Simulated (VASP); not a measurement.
# LaFeAsO with optB86b-vdW + U: from relaxation to properties, part 2 of 11

How well does optB86b-vdW + U reproduce what experiment finds for LaFeAsO? The cell is relaxed first, and properties follow on it. The start is a cell from a database of measured crystal structures.

VASP 6.6.1; optB86b-vdW, DFT+U (Fe d 5 eV), spin-polarised from a ferromagnetic start; plane waves and PAW (La, Fe, As, O).

So far: Starting point; Relaxing cell and atoms (optB86b-vdW + U).

### 2. Relaxing cell and atoms (optB86b-vdW + U) (continued)

OUTCAR, selected parts (step 2):

```text
ion  position               nearest neighbor table
   1  0.500  0.000  0.142-   7 2.37   8 2.37   8 2.37   7 2.37
   2  0.000  0.500  0.858-   7 2.37   8 2.37   7 2.37   8 2.37
   3  0.000  0.000  0.500-   5 2.41   6 2.41   6 2.41   5 2.41   4 2.85   4 2.85   4 2.85   4 2.85

  LATTYP: Found a simple tetragonal cell.
 ALAT       =     4.0353300000
 C/A-ratio  =     2.1660929837

 Subroutine GETGRP returns: Found 16 space group operations
 (whereof  8 operations were pure point group operations)

The static configuration has the point symmetry D_2d.
 The point group associated with its full space group is D_4h.

 Found     20 irreducible k-points:

   k-points           NKPTS =     20   k-points in BZ     NKDIM =     20   number of bands    NBANDS=     46

   dimension x,y,z NGX =    30 NGY =   30 NGZ =   70
   dimension x,y,z NGXF=    60 NGYF=   60 NGZF=  140

   ENCUT  =  520.0 eV  38.22 Ry    6.18 a.u.   7.50  7.50 16.25*2*pi/ulx,y,z

   NELECT =      60.0000    total number of electrons

 k-points in reciprocal lattice and weights: Automatic mesh
   0.00000000  0.00000000  0.00000000       0.009
   0.16666667  0.00000000  0.00000000       0.037
   0.33333333  0.00000000  0.00000000       0.037
   0.50000000  0.00000000  0.00000000       0.019
   0.16666667  0.16666667  0.00000000       0.037
   0.33333333  0.16666667  0.00000000       0.074
   0.50000000  0.16666667  0.00000000       0.037
   0.33333333  0.33333333  0.00000000       0.037
   0.50000000  0.33333333  0.00000000       0.037
[...]
0.50000000  0.33333333  0.33333333       0.074
   0.50000000  0.50000000  0.33333333       0.019

atom =   3  type =  2  l = 2

 onsite density matrix

spin component  1

  0.9537  0.0000  0.0000 -0.0000  0.0000
  0.0000  0.9585 -0.0000 -0.0000 -0.0000
  0.0000 -0.0000  0.9622 -0.0000 -0.0000
 -0.0000 -0.0000 -0.0000  0.9585 -0.0000
  0.0000 -0.0000 -0.0000 -0.0000  0.9578

spin component  2

  0.9041 -0.0000 -0.0000 -0.0000 -0.0000
 -0.0000  0.1294  0.0000  0.0000  0.0000
 -0.0000  0.0000  0.0607 -0.0000  0.0000
 -0.0000  0.0000 -0.0000  0.1294  0.0000
 -0.0000  0.0000  0.0000  0.0000  0.0590

 occupancies and eigenvectors

  o =  0.0590  v =  0.0000  0.0000  0.0000  0.0000  0.0000  0.0000 -0.0000  0.0000 -0.0000 -1.0000      0.0000  0.0000  0.0000  0.0000  0.0000  0.0000  0.0000  0.0000  0.0000  0.0000
  o =  0.0607  v =  0.0000  0.0000  0.0000  0.0000  0.0000  0.0000 -0.0000 -1.0000  0.0000 -0.0000      0.0000  0.0000  0.0000  0.0000  0.0000  0.0000  0.0000  0.0000  0.0000  0.0000
  o =  0.1294  v =  0.0000  0.0000  0.0000  0.0000  0.0000  0.0000 -0.0125  0.0000  0.9999  0.0000      0.0000  0.0000  0.0000  0.0000  0.0000  0.0000  0.0000  0.0000  0.0000  0.0000
  o =  0.1294  v =  0.0000  0.0000  0.0000  0.0000  0.0000  0.0000 -0.9999  0.0000 -0.0125  0.0000      0.0000  0.0000  0.0000  0.0000  0.0000  0.0000  0.0000  0.0000  0.0000  0.0000
  o =  0.9041  v =  0.0000  0.0000  0.0000  0.0000  0.0000  1.0000  0.0000  0.0000  0.0000  0.0000      0.0000  0.0000  0.0000  0.0000  0.0000  0.0000  0.0000  0.0000  0.0000  0.0000
  o =  0.9537  v =  1.0000  0.0000  0.0000  0.0000  0.0000  0.0000  0.0000  0.0000  0.0000  0.0000      0.0000  0.0000  0.0000  0.0000  0.0000  0.0000  0.0000  0.0000  0.0000  0.0000
  o =  0.9578  v =  0.0000 -0.0000 -0.0000 -0.0000 -1.0000  0.0000  0.0000  0.0000  0.0000  0.0000      0.0000  0.0000  0.0000  0.0000  0.0000  0.0000  0.0000  0.0000  0.0000  0.0000
  o =  0.9585  v =  0.0000  1.0000 -0.0000 -0.0015 -0.0000  0.0000  0.0000  0.0000  0.0000  0.0000      0.0000  0.0000  0.0000  0.0000  0.0000  0.0000  0.0000  0.0000  0.0000  0.0000
  o =  0.9585  v =  0.0000 -0.0015 -0.0000 -1.0000  0.0000  0.0000  0.0000  0.0000  0.0000  0.0000      0.0000  0.0000  0.0000  0.0000  0.0000  0.0000  0.0000  0.0000  0.0000  0.0000
  o =  0.9622  v =  0.0000  0.0000  1.0000 -0.0000 -0.0000  0.0000  0.0000  0.0000  0.0000  0.0000      0.0000  0.0000  0.0000  0.0000  0.0000  0.0000  0.0000  0.0000  0.0000  0.0000

atom =   4  type =  2  l = 2

 onsite density matrix

spin component  1

  0.9537  0.0000  0.0000 -0.0000  0.0000
  0.0000  0.9585 -0.0000 -0.0000 -0.0000
  0.0000 -0.0000  0.9622 -0.0000  0.0000
 -0.0000 -0.0000 -0.0000  0.9585 -0.0000
  0.0000 -0.0000  0.0000 -0.0000  0.9578

spin component  2

  0.9041 -0.0000  0.0000 -0.0000 -0.0000
 -0.0000  0.1294  0.0000 -0.0000  0.0000
  0.0000  0.0000  0.0607 -0.0000 -0.0000
 -0.0000 -0.0000 -0.0000  0.1294  0.0000
 -0.0000  0.0000 -0.0000  0.0000  0.0590

 occupancies and eigenvectors

  o =  0.0590  v =  0.0000  0.0000  0.0000  0.0000  0.0000  0.0000 -0.0000 -0.0000  0.0000 -1.0000      0.0000  0.0000  0.0000  0.0000  0.0000  0.0000  0.0000  0.0000  0.0000  0.0000
  o =  0.0607  v =  0.0000  0.0000  0.0000  0.0000  0.0000  0.0000  0.0000 -1.0000 -0.0000  0.0000      0.0000  0.0000  0.0000  0.0000  0.0000  0.0000  0.0000  0.0000  0.0000  0.0000
  o =  0.1294  v =  0.0000  0.0000  0.0000  0.0000  0.0000  0.0000  1.0000  0.0000 -0.0057  0.0000      0.0000  0.0000  0.0000  0.0000  0.0000  0.0000  0.0000  0.0000  0.0000  0.0000
  o =  0.1294  v =  0.0000  0.0000  0.0000  0.0000  0.0000  0.0000 -0.0057  0.0000 -1.0000 -0.0000      0.0000  0.0000  0.0000  0.0000  0.0000  0.0000  0.0000  0.0000  0.0000  0.0000
  o =  0.9041  v =  0.0000  0.0000  0.0000  0.0000  0.0000  1.0000  0.0000  0.0000  0.0000  0.0000      0.0000  0.0000  0.0000  0.0000  0.0000  0.0000  0.0000  0.0000  0.0000  0.0000
  o =  0.9537  v =  1.0000  0.0000  0.0000  0.0000  0.0000  0.0000  0.0000  0.0000  0.0000  0.0000      0.0000  0.0000  0.0000  0.0000  0.0000  0.0000  0.0000  0.0000  0.0000  0.0000
  o =  0.9578  v =  0.0000 -0.0000  0.0000  0.0000 -1.0000  0.0000  0.0000  0.0000  0.0000  0.0000      0.0000  0.0000  0.0000  0.0000  0.0000  0.0000  0.0000  0.0000  0.0000  0.0000
  o =  0.9585  v =  0.0000 -0.9990 -0.0000  0.0454  0.0000  0.0000  0.0000  0.0000  0.0000  0.0000      0.0000  0.0000  0.0000  0.0000  0.0000  0.0000  0.0000  0.0000  0.0000  0.0000
  o =  0.9585  v =  0.0000  0.0454 -0.0000  0.9990 -0.0000  0.0000  0.0000  0.0000  0.0000  0.0000      0.0000  0.0000  0.0000  0.0000  0.0000  0.0000  0.0000  0.0000  0.0000  0.0000
  o =  0.9622  v =  0.0000 -0.0000  1.0000  0.0000  0.0000  0.0000  0.0000  0.0000  0.0000  0.0000      0.0000  0.0000  0.0000  0.0000  0.0000  0.0000  0.0000  0.0000  0.0000  0.0000

 average (electrostatic) potential at core
       1 -96.6495       2 -96.6495       3 -44.1204       4 -44.1204       5 -47.5913
       6 -47.5913       7 -68.8487       8 -68.8487

 E-fermi :   6.2207

 spin component 1
 k-point     1 :       0.0000    0.0000    0.0000
  band No.  band energies     occupation
    ...
     28       3.3473      1.00000
     29       3.3473      1.00000
     30       4.7880      1.00000
     31       4.7880      1.00000
     32       6.0071      1.00000
     33       6.6144      0.00000
     34       6.6144      0.00000
     35       7.8757      0.00000
     36       8.1699      0.00000
     37       8.4668      0.00000
    ...

 k-point     2 :       0.1667    0.0000    0.0000
  band No.  band energies     occupation
    ...
     29       3.6166      1.00000
     30       3.7182      1.00000
     31       5.0068      1.00000
     32       5.5596      1.00000
     33       5.8588      1.00000
     34       6.5534      0.00000
     35       8.1463      0.00000
     36       8.6034      0.00000
     37       8.8790      0.00000
     38       9.0989      0.00000
    ...

 k-point     3 :       0.3333    0.0000    0.0000
  band No.  band energies     occupation
    ...
     29       2.8520      1.00000
     30       3.4091      1.00000
     31       4.9692      1.00000
     32       5.3803      1.00000
     33       5.4601      1.00000
     34       6.3291      0.00108
     35       8.4124      0.00000
     36       8.6592      0.00000
     37       8.8645      0.00000
     38       8.9767      0.00000
    ...

 k-point     4 :       0.5000    0.0000    0.0000
  band No.  band energies     occupation
    ...
     30       3.1738      1.00000
     31       5.0351      1.00000
     32       5.0351      1.00000
     33       5.9344      1.00000
     34       5.9344      1.00000
     35       8.5474      0.00000
     36       8.5474      0.00000
     37       8.7560      0.00000
     38       8.7560      0.00000
     39       9.2430      0.00000
    ...

 k-point     5 :       0.1667    0.1667    0.0000
  band No.  band energies     occupation
    ...
     30       3.9676      1.00000
     31       4.1293      1.00000
     32       5.5232      1.00000
     33       5.6782      1.00000
     34       5.6783      1.00000
     35       8.7191      0.00000
     36       8.7244      0.00000
     37       8.9719      0.00000
     38       9.1260      0.00000
     39       9.1690      0.00000
    ...

 k-point     6 :       0.3333    0.1667    0.0000
  band No.  band energies     occupation
    ...
     30       3.6225      1.00000
     31       4.6346      1.00000
     32       4.8671      1.00000
     33       5.2645      1.00000
     34       5.5297      1.00000
     35       8.5143      0.00000
     36       8.6402      0.00000
     37       9.0560      0.00000
     38       9.1148      0.00000
     39       9.1370      0.00000
    ...

Total vdW correction in eV:     10.0553906

  Total        0.0088069      0.0088069      0.0212249      0.0000000      0.0000000      0.0000000
  in kB        0.0921998      0.0921998      0.2222047      0.0000000      0.0000000      0.0000000
  external PRESSURE =       0.1355348 kB  Pullay stress =       0.0000000 kB

  energy-cutoff  :      520.00
  volume of cell :      153.04
      direct lattice vectors                 reciprocal lattice vectors
     4.075399120  0.000000000 -0.000000000     0.245374740 -0.000000000 -0.000000000
     0.000000000  4.075399120 -0.000000000     0.000000000  0.245374740  0.000000000
     0.000000000  0.000000000  9.214317739     0.000000000  0.000000000  0.108526755

 POSITION                                       TOTAL-FORCE (eV/Angst)
 -----------------------------------------------------------------------------------
      2.03770      0.00000      1.21694        -0.000000     -0.000000     -0.006710
      0.00000      2.03770      7.99738         0.000000     -0.000000      0.006710
      0.00000      0.00000      4.60716         0.000000     -0.000000     -0.000000
      2.03770      2.03770      4.60716         0.000000      0.000000     -0.000000
      2.03770      0.00000      6.21997         0.000000      0.000000      0.005753
      0.00000      2.03770      2.99435        -0.000000     -0.000000     -0.005753
      0.00000      0.00000      0.00000         0.000000      0.000000     -0.000000
      2.03770      2.03770      0.00000         0.000000     -0.000000     -0.000000
 -----------------------------------------------------------------------------------
    total drift:                                0.000000      0.000000     -0.000000

  FREE ENERGIE OF THE ION-ELECTRON SYSTEM (eV)
  ---------------------------------------------------
  free  energy   TOTEN  =       -39.0931599658 eV

  energy  without entropy=      -39.0897691734  energy(sigma->0) =      -39.09146457

Total vdW correction in eV:     10.0553689

 reached required accuracy - stopping structural energy minimisation

 total charge
# of ion       s       p       d       f       tot
--------------------------------------------------
    1        2.008   5.676   0.652   0.238   8.574
    2        2.008   5.676   0.652   0.238   8.574
    3        0.372   0.381   6.054   0.000   6.807
    4        0.372   0.381   6.054   0.000   6.807
    5        1.212   1.599   0.021   0.000   2.833
    6        1.212   1.599   0.021   0.000   2.833
    7        1.567   3.463   0.000   0.000   5.030
    8        1.567   3.463   0.000   0.000   5.030
--------------------------------------------------
tot         10.319  22.238  13.456   0.476  46.488

 magnetization (x)
# of ion       s       p       d       f       tot
--------------------------------------------------
    1        0.001  -0.001   0.005   0.009   0.015
    2        0.001  -0.001   0.005   0.009   0.015
    3        0.035   0.046   3.504   0.000   3.584
    4        0.035   0.046   3.504   0.000   3.584
    5        0.006   0.005   0.003   0.000   0.013
    6        0.006   0.005   0.003   0.000   0.013
    7        0.001   0.007   0.000   0.000   0.007
    8        0.001   0.007   0.000   0.000   0.007
--------------------------------------------------
tot          0.083   0.112   7.023   0.019   7.237

[... 6 further parts left out ...]
```

CONTCAR:

```
LaFeAsO
   1.00000000000000
     4.0753991204726763    0.0000000000000000   -0.0000000000000000
     0.0000000000000000    4.0753991204726763   -0.0000000000000000
     0.0000000000000000    0.0000000000000000    9.2143177389367708
  La              Fe              As              O
     2     2     2     2
Direct
     0.5000000000000000    0.0000000000000000    0.1320704051953550
     0.0000000000000000    0.5000000000000000    0.8679295948046449
     0.0000000000000000    0.0000000000000000    0.5000000000000000
     0.5000000000000000    0.5000000000000000    0.5000000000000000
     0.5000000000000000    0.0000000000000000    0.6750326243141085
     0.0000000000000000    0.5000000000000000    0.3249673756858917
     0.0000000000000000    0.0000000000000000    0.0000000000000000
     0.5000000000000000    0.5000000000000000    0.0000000000000000
```

The magnetic state follows from one typed start and may not be the lowest. The k-mesh is coarse for a metal. The PAW data sets were made with PBE, which is usual practice but a small mismatch for other functionals. The run keeps the 16 symmetry operations of its start, so it cannot find a distortion of lower symmetry.

The steps of the relaxation:

| step | energy less that of the first step (eV) | largest force (eV/Å) | pressure (GPa) | volume (Å³) |
| --- | --- | --- | --- | --- |
| 1 | 0.0000 | 2.3348 | 7.73 | 142.34 |
| 2 | -0.4130 | 1.5170 | -5.10 | 160.77 |
| 3 | -0.4733 | 1.2187 | -2.14 | 155.41 |
| 4 | -0.7039 | 0.5118 | -0.79 | 154.27 |
| 5 | -0.7444 | 0.2952 | 0.18 | 153.59 |
| 6 | -0.7445 | 0.3301 | 0.26 | 153.55 |
| 7 | -0.7562 | 0.0916 | -0.45 | 154.14 |
| 8 | -0.7564 | 0.0592 | -0.54 | 154.22 |
| 9 | -0.7590 | 0.0638 | 0.15 | 152.81 |
| 10 | -0.7591 | 0.0649 | 0.05 | 153.02 |
| 11 | -0.7596 | 0.0414 | -0.03 | 153.03 |
| 12 | -0.7596 | 0.0388 | -0.03 | 153.04 |
| 13 | -0.7598 | 0.0153 | 0.05 | 152.94 |
| 14 | -0.7598 | 0.0105 | 0.02 | 152.92 |
| 15 | -0.7598 | 0.0063 | 0.11 | 152.87 |
| 16 | -0.7598 | 0.0060 | 0.08 | 152.90 |
| 17 | -0.7598 | 0.0108 | -0.04 | 153.09 |
| 18 | -0.7598 | 0.0067 | 0.01 | 153.04 |

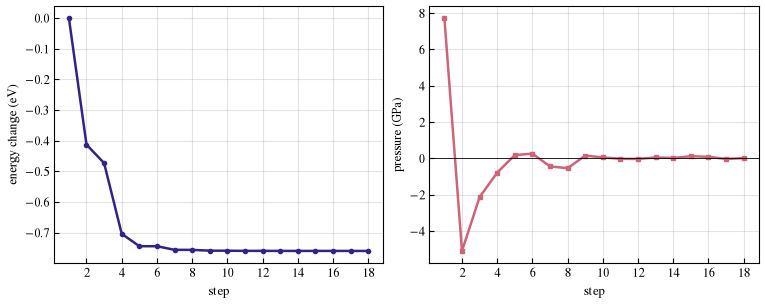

Energy and pressure along the relaxation.

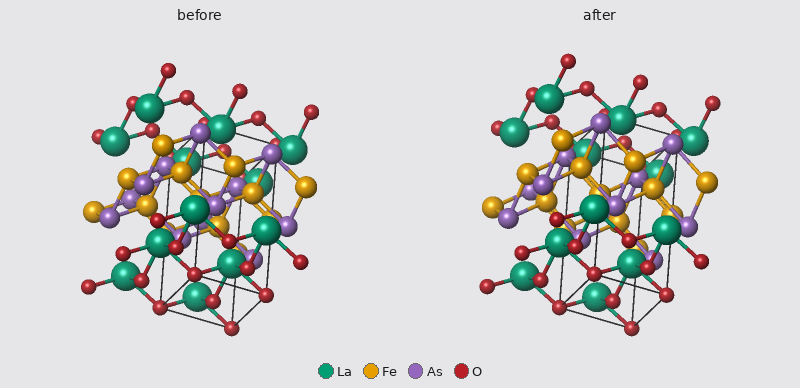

The structure before and after the relaxation, drawn at the same scale.

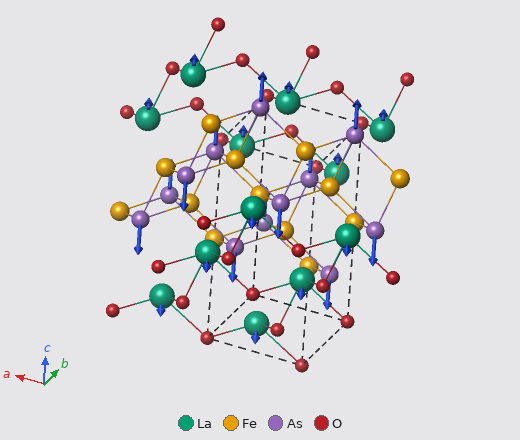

Displacements in the relaxation, exaggerated, measured against the changing cell; the longest in the cell stands for 0.22 Å. 2×2×1 cells are drawn. Some periodic images of atoms are drawn too.

| conventional cell, symmetrised | before | after | change |
| --- | --- | --- | --- |
| a (Å) | 4.035 | 4.075 | +1.0 % |
| b (Å) | 4.035 | 4.075 | +1.0 % |
| c (Å) | 8.741 | 9.214 | +5.4 % |
| volume (Å³/atom) | 17.79 | 19.13 | +7.5 % |

The atoms that moved most (Å, as changes of fractional coordinates times the final cell):

| atom | dx | dy | dz | length |
| --- | --- | --- | --- | --- |
| As6 | 0.000 | 0.000 | -0.220 | 0.220 |
| As5 | 0.000 | 0.000 | 0.220 | 0.220 |
| La2 | 0.000 | 0.000 | 0.087 | 0.087 |
| La1 | 0.000 | 0.000 | -0.087 | 0.087 |

Final coordinates:

```xyz
8
Lattice="4.0754 0.0000 0.0000 0.0000 4.0754 0.0000 0.0000 0.0000 9.2143" Properties=species:S:1:pos:R:3 pbc="T T T"
La    2.0377    0.0000    1.2169
La    0.0000    2.0377    7.9974
Fe    0.0000    0.0000    4.6072
Fe    2.0377    2.0377    4.6072
As    2.0377    0.0000    6.2200
As    0.0000    2.0377    2.9944
O     0.0000    0.0000    0.0000
O     2.0377    2.0377    0.0000
```

This step gave:

- electrons: 60
- bands: 46
- irreducible k-points: 20
- symmetry operations: 16
- free energy (TOTEN): -39.09 eV
- energy at zero smearing: -39.09 eV
- Fermi energy: 6.221 eV
- pressure: 0.01355 GPa
- moment of the cell, from the last line of the log: 7.509 μB
- metallic: yes
- SCF cycles over all ionic steps: 169

Spin moment in the PAW sphere by atom:

| atom | spin moment in the PAW sphere (μB) |
| --- | --- |
| La1 | 0.01 |
| La2 | 0.01 |
| Fe3 | 3.58 |
| Fe4 | 3.58 |
| As5 | 0.01 |
| As6 | 0.01 |
| O7 | 0.01 |
| O8 | 0.01 |

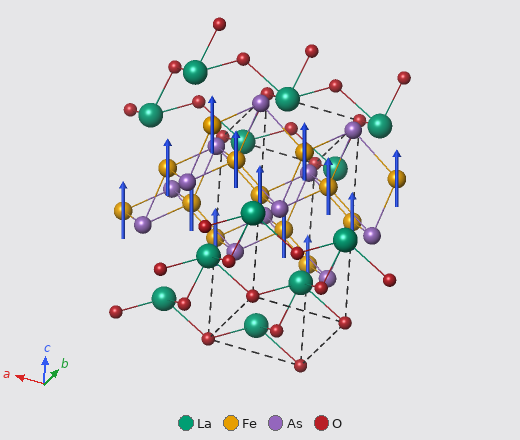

Spin moment in the PAW sphere as arrows, the longest 3.58 μB. Up and down stand for the sign. Arrows give size and sign along the axis of quantisation, drawn up and down the page. 2×2×1 cells are drawn. Some periodic images of atoms are drawn too.

It ends with a largest force of 0.007 eV/Å and a pressure of 0.01 GPa. The volume lies +7.5 % from that of the database's start.

Measured cost of this study's runs, whether or not they are used above (VASP, optB86b-vdW+U, spin-polarised, LaFeAsO, 8 atoms, cutoff 520 eV), all on 4 MPI ranks of AMD EPYC 9R45 (Zen 5), shared host:

| run | k-mesh | runs | wall time |
| --- | --- | --- | --- |
| cell relaxation | 6×6×3 | 2 | 7.2 to 25 min each |
| SCF | 6×6×3 | 8 | 2.5 to 4 min each |
| SCF and bands | 6×6×3 | 1 | 7.8 min |
| SCF and DOS | 8×8×4 | 1 | 6.5 min |
| SCF and optical response | 8×8×4 | 1 | 8.7 min |

(Continued in part 3 of 11.)

[Lines on the potential files, build, host, timing and source positions are cut from VASP's logs without a mark.]

[Logs are printed without paths, hosts, clocks, repeated set-up lines and the standing remarks that a program may print on its own settings, such as how far it seeks lower states.]

[Hosts, paths, dates, database ids (printed as entryN), source tags and the programs' standing remarks are cut or masked in the printed files.]

[A measured line is paired with the nearest computed mode of its activity, which favours agreement.]

[In band tables of VASP the shares of atoms and orbitals are scaled to a sum of 1 inside the atoms' spheres.]
